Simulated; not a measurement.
# CuF3HOP: one molecule under many settings

Aim: run CuF3HOP under a spread of inputs, and see what each costs and gives.

Program: an electronic-structure code, Gaussian basis. Level of theory: the settings change from run to run. These are calculated values, not measurements.

**1. The molecule**

The geometry comes from an earlier relaxation with PBE0-D4 in a triple-zeta def2 set; it is a stationary point, not always the lowest conformer.

SMILES `[OH][Cu-][P+](F)(F)F`, 7 atoms, charge 0, spin multiplicity 1.

Atoms are counted from 1 here; the program's logs count them from 0.

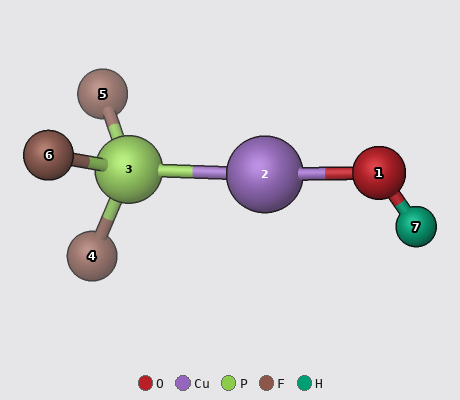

The structure; oxygen red, copper purple, phosphorus green, fluorine brown, hydrogen teal; atoms are numbered from 1 in the order of the file.

**2. B3LYP/6-31G**

This run has a grid of angular degree 47, D3(BJ) with three-body dispersion.

Input file in.yaml:

```yaml
crystal:
  periodic: [false, false, false]
  atoms:
    - {symbol: O, position_ang: [1.274227, -2.383387, 0.251408]}
    - {symbol: Cu, position_ang: [0.469035, -0.812453, 0.099524]}
    - {symbol: P, position_ang: [-0.395592, 1.088311, -0.036765]}
    - {symbol: F, position_ang: [-1.848302, 1.171352, -0.566827]}
    - {symbol: F, position_ang: [0.268964, 2.147690, -0.950833]}
    - {symbol: F, position_ang: [-0.545520, 1.933939, 1.252242]}
    - {symbol: H, position_ang: [0.777199, -3.145453, -0.048749]}
basis:
  gaussian: {orbitals: 6-31G, final_grid: {core_spheres: 20, valence_spheres: 16, degree: 47}}
hamiltonian: {xc: {name: B3LYP}, dispersion: d3bjatm}
output: {forces: true}
```

On the command line:

```console
$ dft run in.yaml --threads 4 --pin off --events-out ev --progress --plain --max-ram 10444MiB
```

Log:

```text
Functional definition: B3LYP
  name "B3LYP"
  cite "Stephens, Devlin, Chabalowski & Frisch, J. Phys. Chem. 98, 11623 (1994) doi:10.1021/j100096a001"
  cite "Becke, Phys. Rev. A 38, 3098 (1988) doi:10.1103/PhysRevA.38.3098"
  cite "Lee, Yang & Parr, Phys. Rev. B 37, 785 (1988) doi:10.1103/PhysRevB.37.785"
  cite "Vosko, Wilk & Nusair, Can. J. Phys. 58, 1200 (1980) doi:10.1139/p80-159"
  parameter a0 = 0.2
  parameter ax = 0.72
  parameter ac = 0.81
  exchange = (1 - a0 - ax)*slater_x + ax*b88_x + a0*exact_x
  correlation = (1 - ac)*vwn_rpa_c + ac*lyp_c
758 factors; integrals over basis functions are off by at most 3.1e-4 eV
mean field evaluation 1: about -64120.2952 eV, gradient 8.4e1 eV
mean field evaluation 2: about -63891.2262 eV, gradient 3.6e2 eV
mean field evaluation 4: about -64130.1138 eV, gradient 5.2e1 eV
mean field evaluation 8: about -64132.9944 eV, gradient 2.6e-1 eV
mean field evaluation 16: about -64133.1570 eV, gradient 6.3e-4 eV
mean field -64133.15698308 eV, -2356.8500481130 hartree, gradient 2.6e-5 eV, S^2 0.000000; 0 other end points of the search recorded, 0 dependent functions left out
the calculation of the forces begins
reference -64133.15724279 eV, -2356.8500576571 hartree; 40, 40 occupied and 40, 40 virtual orbitals, 758 factors
Total energy: -64133.41603619 eV, -2356.8595681391 hartree
Atom 0 at     1.274227    -2.383387     0.251408 Å, force    -0.270013     1.532285     0.068930 eV/Å
Atom 1 at     0.469035    -0.812453     0.099524 Å, force     0.460110    -0.498864     0.134070 eV/Å
Atom 2 at    -0.395592     1.088311    -0.036765 Å, force     3.668960    -7.872322     0.595975 eV/Å
Atom 3 at    -1.848302     1.171352    -0.566827 Å, force    -5.465210     0.408157    -1.986271 eV/Å
Atom 4 at     0.268964     2.147690    -0.950833 Å, force     2.435622     4.074198    -3.407407 eV/Å
Atom 5 at    -0.545520     1.933939     1.252242 Å, force    -0.597139     3.279394     4.802358 eV/Å
Atom 6 at     0.777199    -3.145453    -0.048749 Å, force    -0.232330    -0.922847    -0.207655 eV/Å
Dipole moment:    -0.367209     0.162320    -0.135608 e Å
```

It took 2.5 s on 4 threads of Arm Neoverse V1, shared host.

Largest force 8.706 eV/Å, dipole 2.04 D.

**3. B2PLYP/6-31G**

Options: coordinates scaled by 1.12, density fitting with def2-universal-jkfit, relativity set to scalar, high accuracy, the search for lower states set to off.

Input file in.yaml:

```yaml
crystal:
  periodic: [false, false, false]
  atoms:
    - {symbol: O, position_ang: [1.427134, -2.669393, 0.281577]}
    - {symbol: Cu, position_ang: [0.525319, -0.909948, 0.111467]}
    - {symbol: P, position_ang: [-0.443064, 1.218908, -0.041177]}
    - {symbol: F, position_ang: [-2.070099, 1.311915, -0.634847]}
    - {symbol: F, position_ang: [0.301240, 2.405413, -1.064933]}
    - {symbol: F, position_ang: [-0.610983, 2.166012, 1.402511]}
    - {symbol: H, position_ang: [0.870463, -3.522907, -0.054599]}
basis:
  gaussian: {orbitals: 6-31G, fitting: {mean_field: def2-universal-jkfit}}
hamiltonian: {xc: {name: B2PLYP}, pseudopotentials: {relativity: scalar}}
accuracy: high
scf: {lower_state_search: off}
```

The command is unchanged.

Log:

```text
Functional definition: B2PLYP
  name "B2PLYP"
  cite "Grimme, J. Chem. Phys. 124, 034108 (2006) doi:10.1063/1.2148954"
  cite "Becke, Phys. Rev. A 38, 3098 (1988) doi:10.1103/PhysRevA.38.3098"
  cite "Lee, Yang & Parr, Phys. Rev. B 37, 785 (1988) doi:10.1103/PhysRevB.37.785"
  parameter a = 0.53
  parameter c = 0.27
  exchange = (1 - a)*b88_x + a*exact_x
  correlation = (1 - c)*lyp_c + c*(mp2_os + mp2_ss)
these checks for a lower state are left out or cut short: stability, starts, cluster_reference, orbital_swaps, neighbouring_geometries, increment
718 factors; integrals over basis functions are off by at most 3.9e-2 eV
mean field evaluation 1: about -64428.8342 eV, gradient 8.3e1 eV
mean field evaluation 2: about -64428.8333 eV, gradient 8.3e1 eV
mean field evaluation 4: about -64432.2952 eV, gradient 7.4e1 eV
mean field evaluation 8: about -64441.8582 eV, gradient 6.8e-1 eV
mean field evaluation 16: about -64441.8605 eV, gradient 8.1e-4 eV
mean field -64441.86051574 eV, -2368.1946936917 hartree, gradient 7.5e-8 eV, S^2 0.000000; 0 other end points of the search recorded, 0 dependent functions left out
14 core orbitals not correlated: weight in the atoms' cores, before any rotation towards them, 1.000 or more for the frozen orbitals, at most 0.000 for the correlated occupied ones
reference -64441.86054280 eV, -2368.1946946859 hartree; 26, 26 occupied and 40, 40 virtual orbitals, 718 factors
second order -33.13801816 eV of doubles, -0.00000000 eV of singles
Total energy: -64450.80780770 eV, -2368.5235006064 hartree
Relativity: scalar
Checks for a lower state left out: stability, starts, cluster_reference, orbital_swaps, neighbouring_geometries, increment
```

Wall time 1.8 s (4 threads of Arm Neoverse V1, shared host).

**4. B2PLYP/def2-SVPD**

Set apart from the defaults: high accuracy, the search for lower states set to light.

Input file in.yaml:

```yaml
crystal:
  periodic: [false, false, false]
  atoms:
    - {symbol: O, position_ang: [1.274227, -2.383387, 0.251408]}
    - {symbol: Cu, position_ang: [0.469035, -0.812453, 0.099524]}
    - {symbol: P, position_ang: [-0.395592, 1.088311, -0.036765]}
    - {symbol: F, position_ang: [-1.848302, 1.171352, -0.566827]}
    - {symbol: F, position_ang: [0.268964, 2.147690, -0.950833]}
    - {symbol: F, position_ang: [-0.545520, 1.933939, 1.252242]}
    - {symbol: H, position_ang: [0.777199, -3.145453, -0.048749]}
basis:
  gaussian: {orbitals: def2-SVPD}
hamiltonian: {xc: {name: B2PLYP}}
accuracy: high
scf: {lower_state_search: light}
output: {forces: true}
```

The command is unchanged.

Log:

```text
Functional definition: B2PLYP
  name "B2PLYP"
  cite "Grimme, J. Chem. Phys. 124, 034108 (2006) doi:10.1063/1.2148954"
  cite "Becke, Phys. Rev. A 38, 3098 (1988) doi:10.1103/PhysRevA.38.3098"
  cite "Lee, Yang & Parr, Phys. Rev. B 37, 785 (1988) doi:10.1103/PhysRevB.37.785"
  parameter a = 0.53
  parameter c = 0.27
  exchange = (1 - a)*b88_x + a*exact_x
  correlation = (1 - c)*lyp_c + c*(mp2_os + mp2_ss)
3147 factors; integrals over basis functions are off by at most 4.1e-9 eV
mean field evaluation 1: about -64086.9266 eV, gradient 8.1e1 eV
mean field evaluation 2: about -64087.3011 eV, gradient 8.1e1 eV
mean field evaluation 4: about -64097.1572 eV, gradient 3.5e1 eV
mean field evaluation 8: about -64099.0117 eV, gradient 1.4e0 eV
mean field evaluation 16: about -64099.0586 eV, gradient 2.2e-3 eV
mean field evaluation 32: about -64015.9680 eV, gradient 1.3e2 eV
mean field -64099.05855951 eV, -2355.5969541596 hartree, gradient 2.8e-8 eV, S^2 0.000000; 1 other end points of the search recorded, 0 dependent functions left out
14 core orbitals not correlated: weight in the atoms' cores, before any rotation towards them, 1.000 or more for the frozen orbitals, at most 0.000 for the correlated occupied ones
reference -64099.05858670 eV, -2355.5969551587 hartree; 26, 26 occupied and 118, 118 virtual orbitals, 3147 factors
second order -45.52782391 eV of doubles, -0.00000000 eV of singles
the calculation of the forces begins
Total energy: -64111.35109915 eV, -2356.0486966593 hartree
Atom 0 at     1.274227    -2.383387     0.251408 Å, force     0.138049     0.036986     0.062243 eV/Å
Atom 1 at     0.469035    -0.812453     0.099524 Å, force     0.014824     0.110758     0.019577 eV/Å
Atom 2 at    -0.395592     1.088311    -0.036765 Å, force     1.019473    -2.165756     0.164814 eV/Å
Atom 3 at    -1.848302     1.171352    -0.566827 Å, force    -1.665067     0.128538    -0.603274 eV/Å
Atom 4 at     0.268964     2.147690    -0.950833 Å, force     0.739403     1.229847    -1.034767 eV/Å
Atom 5 at    -0.545520     1.933939     1.252242 Å, force    -0.182847     0.989223     1.457461 eV/Å
Atom 6 at     0.777199    -3.145453    -0.048749 Å, force    -0.063834    -0.329598    -0.066055 eV/Å
Dipole moment:    -0.470158     0.522156    -0.135759 e Å
```

Run time: 37 s. Hardware: 4 threads of Arm Neoverse V1, shared host; peak memory 0.95 GiB.

Largest force 2.399 eV/Å, dipole 3.44 D.

**5. RPBE/x2c-TZVPPall**

Options: D3(BJ) dispersion.

in.yaml, as its differences from that of step 4:

```diff
@@ -11,6 +11,4 @@
 basis:
-  gaussian: {orbitals: def2-SVPD}
-hamiltonian: {xc: {name: B2PLYP}}
-accuracy: high
-scf: {lower_state_search: light}
+  gaussian: {orbitals: x2c-TZVPPall}
+hamiltonian: {xc: {name: RPBE}, dispersion: d3bj}
 output: {forces: true}
```

Launched as before.

Log:

```text
Functional definition: RPBE
  name "RPBE"
  cite "Hammer, Hansen & Nørskov, Phys. Rev. B 59, 7413 (1999) doi:10.1103/PhysRevB.59.7413"
  cite "Perdew, Burke & Ernzerhof, Phys. Rev. Lett. 77, 3865 (1996) doi:10.1103/PhysRevLett.77.3865"
  parameter kappa = 0.804
  parameter beta = 0.06672455060314922
  exchange = rpbe_x(kappa = kappa, mu = beta*pi^2/3)
  correlation = pbe_c(beta = beta)
1468 factors; their error is unknown
mean field evaluation 1: about -64557.7788 eV, gradient 8.9e1 eV
mean field evaluation 2: about -64342.6093 eV, gradient 3.2e2 eV
mean field evaluation 4: about -64564.9126 eV, gradient 7.4e1 eV
mean field evaluation 8: about -64569.8123 eV, gradient 4.5e-1 eV
mean field evaluation 16: about -64569.7771 eV, gradient 1.1e-3 eV
mean field -64569.77713623 eV, -2372.8955427896 hartree, gradient 2.8e-5 eV, S^2 0.000000; 0 other end points of the search recorded, 0 dependent functions left out
the calculation of the forces begins
reference -64569.77718261 eV, -2372.8955444940 hartree; 40, 40 occupied and 204, 204 virtual orbitals, 1468 factors
Total energy: -64570.80563519 eV, -2372.9333394293 hartree
Relativity: scalar
Atom 0 at     1.274227    -2.383387     0.251408 Å, force     0.373460     0.375343     0.201453 eV/Å
Atom 1 at     0.469035    -0.812453     0.099524 Å, force    -0.210140     0.288502    -0.053201 eV/Å
Atom 2 at    -0.395592     1.088311    -0.036765 Å, force     0.815918    -1.767799     0.131543 eV/Å
Atom 3 at    -1.848302     1.171352    -0.566827 Å, force    -1.154174    -0.022835    -0.430445 eV/Å
Atom 4 at     0.268964     2.147690    -0.950833 Å, force     0.592681     0.819942    -0.754558 eV/Å
Atom 5 at    -0.545520     1.933939     1.252242 Å, force    -0.086468     0.642461     1.084396 eV/Å
Atom 6 at     0.777199    -3.145453    -0.048749 Å, force    -0.331276    -0.335615    -0.179187 eV/Å
Dipole moment:    -0.416152     0.423614    -0.124774 e Å
```

Run time: 3.2 s. Hardware: 4 threads of Arm Neoverse V1, shared host; peak memory 0.36 GiB.

Largest force 1.951 eV/Å, dipole 2.91 D.

**6. r2SCAN0/aug-pcseg-2**

Options: atoms shaken by 0.03 Å, D3(BJ) dispersion, the search for lower states set to off.

Input file in.yaml:

```yaml
crystal:
  periodic: [false, false, false]
  atoms:
    - {symbol: O, position_ang: [1.275124, -2.355542, 0.241204]}
    - {symbol: Cu, position_ang: [0.461798, -0.767771, 0.054228]}
    - {symbol: P, position_ang: [-0.395537, 1.131167, 0.000579]}
    - {symbol: F, position_ang: [-1.848485, 1.224226, -0.625292]}
    - {symbol: F, position_ang: [0.286592, 2.182408, -0.879309]}
    - {symbol: F, position_ang: [-0.543621, 1.913752, 1.230684]}
    - {symbol: H, position_ang: [0.794229, -3.106143, -0.101973]}
basis:
  gaussian: {orbitals: aug-pcseg-2}
hamiltonian: {xc: {name: r2SCAN0}, dispersion: d3bj}
scf: {lower_state_search: off}
output: {forces: true}
```

Launched as before.

Log:

```text
Warning: the engine holds no damping parameters fitted to this dispersion correction and functional, so the run takes those fitted to r2scan0 beside the three-body term, which d3bj leaves out (hamiltonian.dispersion, under Limitations)
Functional definition: r2SCAN0
  name "r2SCAN0"
  cite "Bursch, Neugebauer, Ehlert & Grimme, J. Chem. Phys. 156, 134105 (2022) doi:10.1063/5.0086040"
  cite "Furness, Kaplan, Ning, Perdew & Sun, J. Phys. Chem. Lett. 11, 8208 (2020) doi:10.1021/acs.jpclett.0c02405"
  cite "Furness, Kaplan, Ning, Perdew & Sun, J. Phys. Chem. Lett. 11, 9248 (2020) doi:10.1021/acs.jpclett.0c03077"
  parent r2scan
  parameter a = 0.25
  parameter k0 = 0.174
  parameter k1 = 0.065
  parameter a1 = 4.9479
  exchange = (1 - a)*r2scan_x(k0 = k0, k1 = k1, a1 = a1) + a*exact_x
  correlation = r2scan_c
these checks for a lower state are left out or cut short: stability, starts, cluster_reference, orbital_swaps, neighbouring_geometries, increment
1772 factors; their error is unknown
mean field evaluation 1: about -64133.6723 eV, gradient 8.6e1 eV
mean field evaluation 2: about -63963.2598 eV, gradient 3.6e2 eV
mean field evaluation 4: about -64143.6459 eV, gradient 3.1e1 eV
mean field evaluation 8: about -64144.6008 eV, gradient 2.2e-1 eV
mean field evaluation 16: about -64144.9041 eV, gradient 8.6e-4 eV
mean field -64144.90410426 eV, -2357.2817468538 hartree, gradient 5.1e-6 eV, S^2 0.000000; 0 other end points of the search recorded, 0 dependent functions left out
the calculation of the forces begins
reference -64144.90412584 eV, -2357.2817476471 hartree; 40, 40 occupied and 298, 298 virtual orbitals, 1772 factors
Total energy: -64144.94905637 eV, -2357.2833988135 hartree
Atom 0 at     1.275124    -2.355542     0.241204 Å, force    -0.381000     0.307893    -0.194773 eV/Å
Atom 1 at     0.461798    -0.767771     0.054228 Å, force     0.173958    -0.372694     0.241727 eV/Å
Atom 2 at    -0.395537     1.131167     0.000579 Å, force    -0.771749    -2.150329    -3.506272 eV/Å
Atom 3 at    -1.848485     1.224226    -0.625292 Å, force     1.220141     0.000311     0.779345 eV/Å
Atom 4 at     0.286592     2.182408    -0.879309 Å, force     0.218684     0.321509    -0.287618 eV/Å
Atom 5 at    -0.543621     1.913752     1.230684 Å, force    -0.596393     1.770980     2.892748 eV/Å
Atom 6 at     0.794229    -3.106143    -0.101973 Å, force     0.136360     0.122330     0.074843 eV/Å
Dipole moment:    -0.480428     0.650442    -0.061562 e Å
Checks for a lower state left out: stability, starts, cluster_reference, orbital_swaps, neighbouring_geometries, increment
```

Run time: 17 s. Hardware: 4 threads of Arm Neoverse V1, shared host; peak memory 1.5 GiB.

Largest force 4.185 eV/Å, dipole 3.90 D.

**7. BLYP/ANO-RCC-VTZP**

Set apart from the defaults: multiplicity 3, high accuracy.

Input file in.yaml:

```yaml
crystal:
  periodic: [false, false, false]
  atoms:
    - {symbol: O, position_ang: [1.274227, -2.383387, 0.251408]}
    - {symbol: Cu, position_ang: [0.469035, -0.812453, 0.099524]}
    - {symbol: P, position_ang: [-0.395592, 1.088311, -0.036765]}
    - {symbol: F, position_ang: [-1.848302, 1.171352, -0.566827]}
    - {symbol: F, position_ang: [0.268964, 2.147690, -0.950833]}
    - {symbol: F, position_ang: [-0.545520, 1.933939, 1.252242]}
    - {symbol: H, position_ang: [0.777199, -3.145453, -0.048749]}
basis:
  gaussian: {orbitals: ANO-RCC-VTZP}
magnetization: {spin_polarized: true, initial_magnetization: 2}
hamiltonian: {xc: {name: BLYP}}
accuracy: high
output: {forces: true}
```

Launched as before.

Log:

```text
Functional definition: BLYP
  name "BLYP"
  cite "Becke, Phys. Rev. A 38, 3098 (1988) doi:10.1103/PhysRevA.38.3098"
  cite "Lee, Yang & Parr, Phys. Rev. B 37, 785 (1988) doi:10.1103/PhysRevB.37.785"
  parameter beta = 0.0042
  parameter a = 0.04918
  parameter b = 0.132
  parameter c = 0.2533
  parameter d = 0.349
  exchange = b88_x(beta = beta)
  correlation = lyp_c(a = a, b = b, c = c, d = d)
4280 factors; integrals over basis functions are off by at most 4.0e-9 eV
mean field evaluation 1: about -64559.1561 eV, gradient 6.5e1 eV
mean field evaluation 2: about -64391.3237 eV, gradient 1.9e2 eV
mean field evaluation 4: about -64565.9011 eV, gradient 4.7e1 eV
mean field evaluation 8: about -64572.0153 eV, gradient 9.2e0 eV
mean field evaluation 16: about -64572.3802 eV, gradient 1.1e0 eV
mean field evaluation 32: about -64572.3828 eV, gradient 6.2e-8 eV
mean field evaluation 64: about -64572.3798 eV, gradient 5.9e-2 eV
mean field evaluation 96: about -64572.3246 eV, gradient 6.3e-1 eV
mean field evaluation 128: about -64572.3834 eV, gradient 9.4e-6 eV
mean field evaluation 160: about -64568.0032 eV, gradient 2.3e1 eV
mean field evaluation 192: about -64569.9704 eV, gradient 1.5e1 eV
mean field evaluation 224: about -64572.3854 eV, gradient 3.8e-2 eV
mean field -64572.38337781 eV, -2372.9913204009 hartree, gradient 2.2e-8 eV, S^2 2.003386; 20 other end points of the search recorded, 0 dependent functions left out
the calculation of the forces begins
reference -64572.38343368 eV, -2372.9913224542 hartree; 41, 39 occupied and 186, 188 virtual orbitals, 4280 factors
Total energy: -64572.38343368 eV, -2372.9913224542 hartree
Relativity: scalar
Atom 0 at     1.274227    -2.383387     0.251408 Å, force     0.970370     0.222270     0.155000 eV/Å
Atom 1 at     0.469035    -0.812453     0.099524 Å, force    -0.437299    -0.657001     0.611695 eV/Å
Atom 2 at    -0.395592     1.088311    -0.036765 Å, force     1.185577    -2.080066     0.874547 eV/Å
Atom 3 at    -1.848302     1.171352    -0.566827 Å, force    -1.574370     0.419917    -1.180723 eV/Å
Atom 4 at     0.268964     2.147690    -0.950833 Å, force     0.265914     2.005284    -1.608819 eV/Å
Atom 5 at    -0.545520     1.933939     1.252242 Å, force     0.040659     0.812156     1.444922 eV/Å
Atom 6 at     0.777199    -3.145453    -0.048749 Å, force    -0.450852    -0.722562    -0.296622 eV/Å
Dipole moment:     0.032255    -0.464819    -0.105985 e Å
```

It took 5.3 min on 4 threads of Arm Neoverse V1, shared host; peak memory 2 GiB.

Largest force 2.585 eV/Å, dipole 2.30 D, ⟨S²⟩ 2.003.

**8. HSE06/def2-SVP**

This run has unrestricted orbitals, atoms shaken by 0.03 Å.

Input file in.yaml:

```yaml
crystal:
  periodic: [false, false, false]
  atoms:
    - {symbol: O, position_ang: [1.313617, -2.369667, 0.268233]}
    - {symbol: Cu, position_ang: [0.469800, -0.811543, 0.150771]}
    - {symbol: P, position_ang: [-0.352270, 1.130442, 0.021456]}
    - {symbol: F, position_ang: [-1.809526, 1.141893, -0.544677]}
    - {symbol: F, position_ang: [0.250804, 2.130253, -0.908373]}
    - {symbol: F, position_ang: [-0.540705, 1.867862, 1.212740]}
    - {symbol: H, position_ang: [0.772904, -3.125308, -0.066854]}
basis:
  gaussian: {orbitals: def2-SVP}
magnetization: {spin_polarized: true, initial_magnetization: 0}
hamiltonian: {xc: {name: HSE06}}
output: {forces: true}
```

The command is unchanged.

Log:

```text
Functional definition: HSE06
  name "HSE06"
  cite "Heyd, Scuseria & Ernzerhof, J. Chem. Phys. 118, 8207 (2003) doi:10.1063/1.1564060"
  cite "Krukau, Vydrov, Izmaylov & Scuseria, J. Chem. Phys. 125, 224106 (2006) doi:10.1063/1.2404663"
  cite "Heyd & Scuseria, J. Chem. Phys. 120, 7274 (2004) doi:10.1063/1.1668634"
  cite "Ernzerhof & Perdew, J. Chem. Phys. 109, 3313 (1998) doi:10.1063/1.476928"
  cite "Perdew, Burke & Ernzerhof, Phys. Rev. Lett. 77, 3865 (1996) doi:10.1103/PhysRevLett.77.3865"
  parent pbe
  parameter a = 0.25
  parameter omega = 0.11/bohr
  # The whole range is PBE's own exchange, as in plane waves. The composition of these papers is wPBEh.
  exchange = pbe_x - a*pbe_x_sr(omega) + a*exact_x_sr(omega)
  correlation = pbe_c
1068 factors; integrals over basis functions are off by at most 6.5e-4 eV
79 factors; integrals over basis functions are off by at most 3.5e-7 eV
mean field evaluation 1: about -64096.3720 eV, gradient 5.5e1 eV
mean field evaluation 2: about -63928.1989 eV, gradient 1.9e2 eV
mean field evaluation 4: about -64106.2666 eV, gradient 1.6e1 eV
mean field evaluation 8: about -64106.9913 eV, gradient 9.1e-1 eV
mean field evaluation 16: about -64107.1742 eV, gradient 3.8e-4 eV
mean field -64107.17418682 eV, -2355.8951979624 hartree, gradient 1.0e-5 eV, S^2 0.000000; 0 other end points of the search recorded, 0 dependent functions left out
the calculation of the forces begins
reference -64107.17424905 eV, -2355.8952002493 hartree; 40, 40 occupied and 70, 70 virtual orbitals, 1068 factors
Total energy: -64107.17424905 eV, -2355.8952002493 hartree
Atom 0 at     1.313617    -2.369667     0.268233 Å, force    -0.785667    -0.909197    -0.405943 eV/Å
Atom 1 at     0.469800    -0.811543     0.150771 Å, force     0.285779    -0.022313    -0.048481 eV/Å
Atom 2 at    -0.352270     1.130442     0.021456 Å, force     0.258987    -8.612421    -5.440956 eV/Å
Atom 3 at    -1.809526     1.141893    -0.544677 Å, force    -0.997243     0.097110    -0.343274 eV/Å
Atom 4 at     0.250804     2.130253    -0.908373 Å, force     1.781123     3.021297    -2.436896 eV/Å
Atom 5 at    -0.540705     1.867862     1.212740 Å, force    -1.223926     5.491432     8.254112 eV/Å
Atom 6 at     0.772904    -3.125308    -0.066854 Å, force     0.680946     0.934091     0.421437 eV/Å
Dipole moment:    -0.497657     0.714991    -0.041819 e Å
```

Wall time 3.2 s (4 threads of Arm Neoverse V1, shared host); peak memory 0.4 GiB.

Largest force 10.190 eV/Å, dipole 4.19 D, ⟨S²⟩ 0.000.

[end of part 1 of 2]
